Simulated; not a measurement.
**Single-point calculation, with input and output: CH5CuOS**

CH5CuOS, computed with RKS r2SCAN-d3bjatm/def2-SVPD.

Some settings of this run were made unusual or wrong on purpose. The geometry comes from this level: PBE0-D4/def2-TZVP.

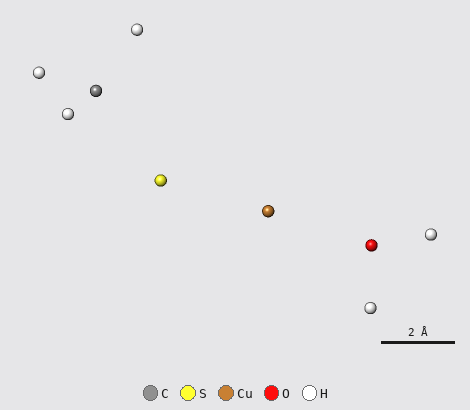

Figure 1. The structure as given in the input (stick view, seen at an oblique angle). Sticks are drawn by distance; a stretched bond gets none, so the picture shows separate pieces.

### The input
```yaml
crystal:
  periodic: [false, false, false]
  atoms:
    - {symbol: C, position_ang: [0.481226, 3.169321, -2.455079]}
    - {symbol: S, position_ang: [2.736630, 1.210174, -0.745013]}
    - {symbol: Cu, position_ang: [0.474251, -1.454183, 1.177801]}
    - {symbol: O, position_ang: [-1.468746, -4.038917, 3.064541]}
    - {symbol: H, position_ang: [-0.604596, 2.077742, -3.824094]}
    - {symbol: H, position_ang: [-0.814992, 4.141717, -1.182731]}
    - {symbol: H, position_ang: [1.566341, 4.592742, -3.480764]}
    - {symbol: H, position_ang: [-1.270376, -3.946989, 4.870465]}
    - {symbol: H, position_ang: [-1.099757, -5.751588, 2.574856]}
basis:
  gaussian: {orbitals: def2-SVPD}
hamiltonian: {xc: {name: r2SCAN}, dispersion: d3bjatm}
```

Hardware: 4 threads of Arm Neoverse V2, 23 GiB of memory available, shared host.

Launched with:
```bash
dft run in.yaml --threads 4 --pin off --events-out ev --progress --plain --max-ram 10444MiB
```

### Log
```
Functional definition: r2SCAN
  name "r2SCAN"
  cite "Furness, Kaplan, Ning, Perdew & Sun, J. Phys. Chem. Lett. 11, 8208 (2020) doi:10.1021/acs.jpclett.0c02405"
  cite "Furness, Kaplan, Ning, Perdew & Sun, J. Phys. Chem. Lett. 11, 9248 (2020) doi:10.1021/acs.jpclett.0c03077"
  parent r2scan
  parameter k0 = 0.174
  parameter k1 = 0.065
  parameter a1 = 4.9479
  exchange = r2scan_x(k0 = k0, k1 = k1, a1 = a1)
  correlation = r2scan_c
1344 factors; their error is unknown
mean field evaluation 1: about -58577.4245 eV, gradient 9.0e1 eV
mean field evaluation 2: about -58143.3127 eV, gradient 2.8e2 eV
mean field evaluation 4: about -58506.3994 eV, gradient 1.4e2 eV
mean field evaluation 8: about -58601.2980 eV, gradient 1.0e0 eV
mean field evaluation 16: about -58601.2856 eV, gradient 2.5e-1 eV
mean field evaluation 32: about -58568.9948 eV, gradient 6.0e1 eV
mean field evaluation 64: about -58601.2438 eV, gradient 2.5e0 eV
mean field evaluation 96: about -58598.6479 eV, gradient 4.6e0 eV
mean field evaluation 128: about -58601.2898 eV, gradient 1.1e-5 eV
mean field -58601.28977007 eV, -2153.5576776691 hartree, gradient 1.8e-5 eV, S^2 0.000000; 8 other end points of the search recorded, 0 dependent functions left out
reference -58601.28979406 eV, -2153.5576785508 hartree; 32, 32 occupied and 112, 112 virtual orbitals, 1344 factors
Total energy: -58601.33428212 eV, -2153.5593134567 hartree
```

### What the run reported

| quantity | value |
| --- | --- |
| outcome | converged |
| total energy | −58601.3343 eV |
| mean-field energy | −58601.2898 eV |
| dispersion energy | −0.0445 eV |
| SCF solution under orbital rotations | stable |
| wall time | 18 s (CPU time 66 s) |
| peak memory | 0.32 GiB |

### What went wrong

The input was spoiled on purpose: the coordinates are scaled as if typed in the wrong unit. The run converged all the same; its numbers are those of the faulty input and shouldn't be used.
